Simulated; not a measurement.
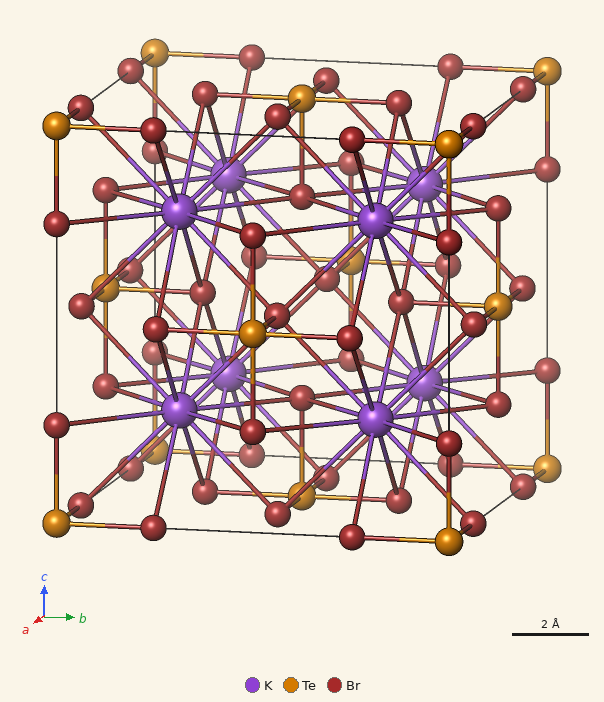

**Figure 1.** The structure as given in the input (ball-and-stick view of the cell 4 times as large as that of the calculation, set on its symmetry axes, seen slightly off an axis).

## Single-point calculation, with input and output: K2TeBr6

System: K2TeBr6 (9 atoms in the cell).
Method: DFT PBE, scalar-relativistic, plane waves, PAW, no spin polarisation.

The structure derives from an entry of the Crystallography Open Database. Figures and captions count atoms from 1; the log counts them from 0 in places.

## Input file
```yaml
crystal:
  lattice:
    - [0.0, 5.3728, 5.3728]
    - [5.3728, 0.0, 5.3728]
    - [5.3728, 5.3728, 0.0]
  atoms:
    - { symbol: K, position: [0.25, 0.25, 0.25] }
    - { symbol: K, position: [0.75, 0.75, 0.75] }
    - { symbol: Te, position: [0.0, 0.0, 0.0] }
    - { symbol: Br, position: [0.7532, 0.2468, 0.2468] }
    - { symbol: Br, position: [0.2468, 0.7532, 0.2468] }
    - { symbol: Br, position: [0.2468, 0.7532, 0.7532] }
    - { symbol: Br, position: [0.7532, 0.2468, 0.7532] }
    - { symbol: Br, position: [0.2468, 0.2468, 0.7532] }
    - { symbol: Br, position: [0.7532, 0.7532, 0.2468] }
basis:
  ecutwfc: 420
  fft_grid_basis: typed
kpoints:
  mp_grid: { grid: [4, 4, 4] }
hamiltonian:
  xc: pbe
  pseudopotentials: { kind: paw }
scf:
  occupations: { method: gaussian, width: 0.05 }
  n_extra_bands: 9
output:
  forces: true
  stress: false
  eigenvalues: true
  bader: false
  write_density: false
  volumetric_format: npy
  band_densities:
    - { e_range: [-1.62, -1.01] }
    - { e_range: [1.01, 1.62] }
    - { e_range: [0.99, 2.37] }
    - { e_range: [-3.92, -0.99] }
    - { e_range: [-6.04, -5.45] }
    - { e_range: [-11.74, -11.48] }
  dos:
    e_range: [-30, 8]
    de: 0.02
    method: { smearing: { sigma: 0.03, scheme: gaussian } }
    projected: { site_lists: { Br: [Br], K: [K], Te: [Te] } }
checkpoint:
  read: start.run
  write: ck
  compress: false
  write_wavefunctions: false
  write_every: 100000
```

Run on 2 threads of AMD EPYC (Zen 3), 189 GiB of memory available, shared host.

Launched with:
```bash
dft run input.yaml --threads 2 --pin off --max-ram 4096MiB --backend cpu --events-out ev --progress --plain --runs-dir out
```

## What the program printed
```
scf.n_extra_bands = 9 over 38 filled bands (N_el = 76.0): the run solves 47 bands
Engine: dft, x86_64-unknown-linux-gnu
Pseudopotentials: kind: paw
Pseudopotential: K, paw, valence charge 9, recommended cutoff 420 eV (normal), K.paw
Pseudopotential: Te, paw, valence charge 16, recommended cutoff 420 eV (normal), Te.paw
Pseudopotential: Br, paw, valence charge 7, recommended cutoff 420 eV (normal), Br.paw
Functional definition: PBE
  parameter kappa = 0.804
  parameter beta = 0.06672455060314922
  exchange = pbe_x(kappa = kappa, mu = beta*pi^2/3)
  correlation = pbe_c(beta = beta)
Crystal: 9 atoms, lattice volume = 310.193 Å³
Basis set: ecut = 420 eV, 5985 PW (Γ), exchange–correlation on 108×108×108 points (8 copies of the dense FFT grid, shifted against one another)
Bands: 47, of which v1, the nominal top of the filled ones, is band 38 counted from 1 (37 counted from 0)
Symmetry: 48 space group operations
Space group: Fm-3m (ITA 225), of the structure as read, at distance tolerance 6.8e-5 Å
k-points: 8 of 64
Non-local potential: K, projectors of the file, l = 0: 3, l = 1: 2, l = 2: 2
Non-local potential: Te, projectors of the file, l = 0: 2, l = 1: 2, l = 2: 2, l = 3: 2
Non-local potential: Br, projectors of the file, l = 0: 2, l = 1: 2, l = 2: 2
PAW form: soft (Blöchl's): semilocal exchange-correlation on the pseudo side does not see the compensation charge
PAW one-centre angular grid: K, 110 points (default); XC on 64 Gauss nodes
PAW one-centre angular grid: Te, 590 points (default); XC on 64 Gauss nodes
PAW one-centre angular grid: Br, 110 points (default); XC on 64 Gauss nodes
Initial density: read from a saved state, or passed on in memory by an earlier SCF of this step, an earlier step, the calling program or the single point that the run made first
Stability of the state it starts from, as read at its close in the unpolarized treatment: not read negative (Ritz values of 1 − χ₀K, real part plus size of imaginary part, from 1.1 to 1.5, by its mixing steps under the symmetry group of the SCF that read it)
Initial wavefunctions: pseudopotential atomic-orbital guess
Functional: x = pbe(κ = 0.804, μ = 0.2195149727645171), c = pbe(β = 0.06672455060314922)
iter 1 solved again at ethr=2.21e-6 eV; its pass at ethr=3.10e-3 eV (dr2=1.68e-3 eV) is discarded
SCF iter   1: F=—  HF=-26763.625143 eV  |F-HF|=—  |Δ(HF+E_count)|=         —  Δρ=3.72e-6  dr2=2.48e-8  ethr=2.21e-6  ⟨swp⟩=3.4  Hψ=3118  notcnv=0
eigensolver tolerance schedule: the retry pair's looser diagonalisation over-reported the residual by 67757.28 of it (diagonalisation noise at an unbounded share of the residual, at the tolerance the schedule requests for it); recorded, not acted on — ethr = c·dr2/N_el stays at c = 1.0e-1
preconditioner: auto → Resta (q_TF=auto, 2.158 Å⁻¹)  ε∞=3.0  [insulator: Δε(μ)=2.034 eV  Ē_g=11.838 eV  σ=0.050 eV  W_gap=1.00  n_scr=58 (ndim 8)  ℏωp=16.6 eV  f_vac=0.039  D(μ)=0.00/eV (n_scr^D=0)  ε∞_Penn≈3.0]
SCF iter   2: F=—  HF=-26763.625069 eV  |F-HF|=—  |Δ(HF+E_count)|=   7.35e-5  Δρ=2.02e-6  dr2=8.48e-9  ethr=3.26e-11  ⟨swp⟩=13.5  Hψ=2243  notcnv=0
SCF iter   3: F=-26763.625069 eV  HF=-26763.625069 eV  |F-HF|=4.44e-10  |Δ(HF+E_count)|=   1.65e-9  Δρ=1.30e-6  dr2=3.23e-9  ethr=1.12e-11  ⟨swp⟩=2.0  Hψ=1085  notcnv=0
SCF 1 converged in 3 iterations: F = -26763.625069 eV  dr2 = 3.23e-9
  greatest PAW one-centre occupation: 0.998 electrons in one spin orbital (limit 2), on the Te atom at site 2 (counted from 0), in its partial waves of l = 2
SCF converged after 3 iterations
Free energy (F): -26763.625069 eV
Harris-Foulkes:  -26763.625069 eV  (|F-HF|=4.44e-10)
Internal energy: -26763.625069 eV  (E = F + TS)
E sigma→0 (E₀):  -26763.625069 eV
Fermi energy:    3.877595 eV
--- Per-component energies (eV) ---
  E_band       = -698.664136
  E_kinetic    = 1489.383697
  E_local      = -4785.386655  (includes V_loc(G=0)·N_el)
  E_nonlocal   = 136.406727
  E_hartree    = 2010.406348
  E_xc         = -1981.680601
  E_vxc        = -1055.168427  (∫ρ·V_xc dr)
  E_paw        = -19704.625589  (= ΣΔE_a)
  E_vpaw       = -504.711211  (= ΣTr[D̂ρ^β])
  E_aug_tail   = -0.000177  (compensation charges beyond the density's cutoff)
  E_ewald      = -3928.128819
  E_smearing   = -0.000000  (= −TS)
  E_closure    = -0.000000  (closes the sum)
  Σ components = -26763.625069   (vs F -26763.625069, Δ=0.00e0)
--- Forces (eV/Å), atoms counted from 1 ---
  atom   1  K     -0.00000000     0.00000000     0.00000000
  atom   2  K     -0.00000000     0.00000000     0.00000000
  atom   3  Te     0.00000000    -0.00000000    -0.00000000
  atom   4  Br     0.67009940    -0.00000000    -0.00000000
  atom   5  Br     0.00000000     0.67009940    -0.00000000
  atom   6  Br    -0.67009940     0.00000000     0.00000000
  atom   7  Br    -0.00000000    -0.67009940     0.00000000
  atom   8  Br     0.00000000     0.00000000     0.67009940
  atom   9  Br     0.00000000     0.00000000    -0.67009940
  max |Σ_I F_I| component: 5.55e-16 eV/Å
--- Band table (eV; the first three rows and the last of 8) ---
  k-point 0: bands = ["-35.0735", "-35.0735", "-35.0735", "-35.0730", "-35.0730", "-26.5139", "-26.5134", "-12.2532", "-11.0621", "-11.0621", "-11.0621", "-10.7324", "-10.7324", "-9.9867", "-9.9867", "-9.9867", "-9.9788", "-9.9788", "-9.9788", "-7.8335", "-1.8995", "-1.8995", "-1.8995", "0.1140", "0.1140", "0.1140", "1.3255", "1.3255", "1.5110", "1.5110", "1.5110", "1.6106", "1.6106", "1.6106", "1.6359", "2.2730", "2.2730", "2.2730", "5.4578", "5.4578", "5.4578", "6.5884", "7.6751", "8.5231", "8.5231", "8.9853", "8.9853"]
  k-point 1: bands = ["-35.0735", "-35.0735", "-35.0735", "-35.0731", "-35.0731", "-26.5138", "-26.5134", "-12.2214", "-11.1402", "-11.0385", "-11.0385", "-10.7668", "-10.7668", "-9.9820", "-9.9820", "-9.9759", "-9.9754", "-9.9754", "-9.9728", "-7.7589", "-2.0195", "-1.7660", "-1.7660", "0.1612", "0.2427", "0.2427", "1.0281", "1.0281", "1.0736", "1.2953", "1.2953", "1.6039", "1.6845", "1.6845", "2.0898", "2.0898", "2.1530", "2.2087", "5.1970", "5.8519", "5.8519", "7.1218", "8.0517", "8.8357", "8.8357", "9.1828", "9.3956"]
  k-point 2: bands = ["-35.0735", "-35.0735", "-35.0735", "-35.0731", "-35.0731", "-26.5136", "-26.5136", "-12.1857", "-11.2193", "-11.0076", "-11.0076", "-10.8083", "-10.8083", "-9.9749", "-9.9749", "-9.9748", "-9.9748", "-9.9721", "-9.9613", "-7.6845", "-2.1333", "-1.6075", "-1.6075", "0.2601", "0.4099", "0.4099", "0.7380", "0.8746", "0.8746", "0.8905", "0.8905", "1.7711", "1.7711", "1.7833", "1.9215", "1.9215", "1.9471", "2.5821", "4.8944", "6.2176", "6.2176", "8.0338", "8.2056", "9.2861", "9.2861", "9.3992", "9.6050"]
  k-point 7: bands = ["-35.0735", "-35.0735", "-35.0735", "-35.0731", "-35.0731", "-26.5136", "-26.5136", "-12.1646", "-11.1359", "-11.0817", "-11.0817", "-10.8343", "-10.7800", "-9.9763", "-9.9762", "-9.9697", "-9.9697", "-9.9697", "-9.9530", "-7.6334", "-1.8192", "-1.7361", "-1.7361", "0.2469", "0.2469", "0.4936", "0.7251", "0.8772", "1.0566", "1.0566", "1.3484", "1.3484", "1.3692", "1.4452", "1.4923", "1.9284", "1.9284", "2.8603", "5.7844", "5.9575", "5.9575", "8.9508", "8.9508", "9.0924", "9.2720", "9.9130", "9.9130"]
--- Band densities, each state counted as filled ---
  window                                       electrons  max residual (eV)  cut levels
  e_range: [-1.62, -1.01]                       2.000000             2.3e-6           0
  e_range: [1.01, 1.62]                         1.593750             1.6e-4           0
  e_range: [0.99, 2.37]                         6.000000             1.6e-4           0
  e_range: [-3.92, -0.99]                      30.000000             2.3e-6           0
  e_range: [-6.04, -5.45]                       6.000000             8.0e-7           0
  e_range: [-11.74, -11.48]                     2.000000             1.8e-6           0
```

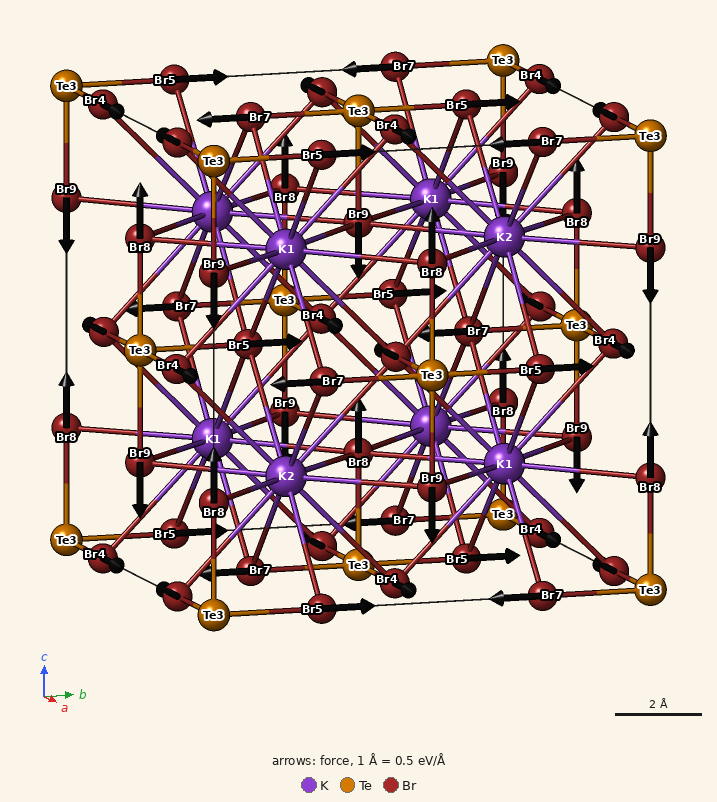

**Figure 2.** Forces on the atoms as black arrows (ball-and-stick view of the cell 4 times as large as that of the calculation, set on its symmetry axes, seen slightly off an axis; atoms are numbered from 1 in the order of the input). The largest act on all 6 Br atoms (0.67 eV/Å). The geometry is not a stationary point of this energy.

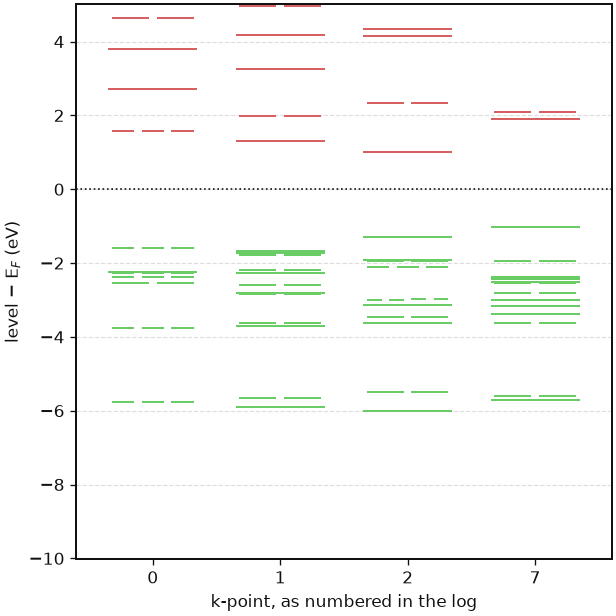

**Figure 3.** Kohn–Sham levels near the Fermi level (dotted) at the few k-points that the log prints; levels within 0.02 eV of each other stand side by side. Among these points the highest filled and lowest empty levels are 2.03 eV apart, which is the gap on the mesh.

## Key numbers

- outcome: converged
- space group (tolerance 0.01 Å): Fm-3m (225)
- electrons treated: 76
- free energy: −26763.6251 eV
- Fermi energy: 3.878 eV
- gap on the k-point mesh: 2.03 eV
- largest force (length of the vector): 0.670 eV/Å
- wall time: 11 s (CPU time 18 s)
- peak memory: 0.62 GiB
